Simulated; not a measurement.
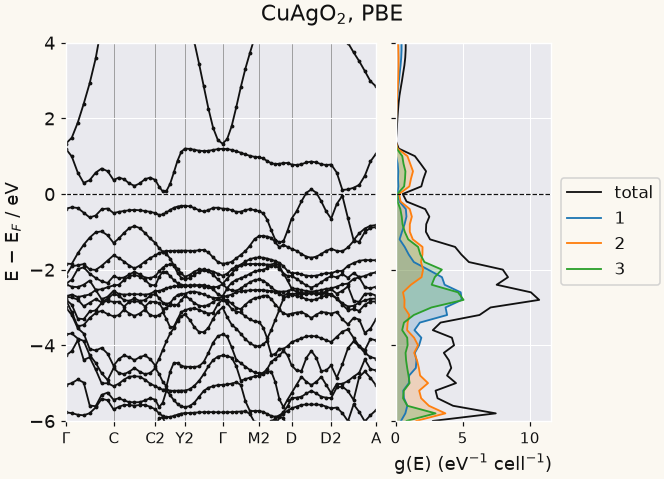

Band structure and density of states. Energies are counted from the Fermi level. The path runs straight from each named point to the next. The partial curves are projected on Löwdin-orthogonalised atomic shells.

Structure: CuAgO2, space group C2/m (No. 12), 4 atoms in the cell; a = 3.35 Å, b = 3.35 Å, c = 5.87 Å, α = 106.28°, β = 106.28°, γ = 49.62°.

Method: DFT, PBE, PAW with the program's default frozen-core files, scalar-relativistic, no spin polarisation, 16×16×8 k mesh.

Question: Assign each number in the legend. The candidates: Ag, Cu, O.

Answer: 1 is Ag; 2 is O; 3 is Cu.

Question: Is there a gap at the Fermi level?

Answer: A metal: 1 band crosses the Fermi level along this path.

The atoms aren't at rest in this cell (largest force 0.4 eV/Å), so the relaxed material can differ.

The run behind this (4 atoms in its input) took 68 s on one thread (processor not recorded). The program was a development build.
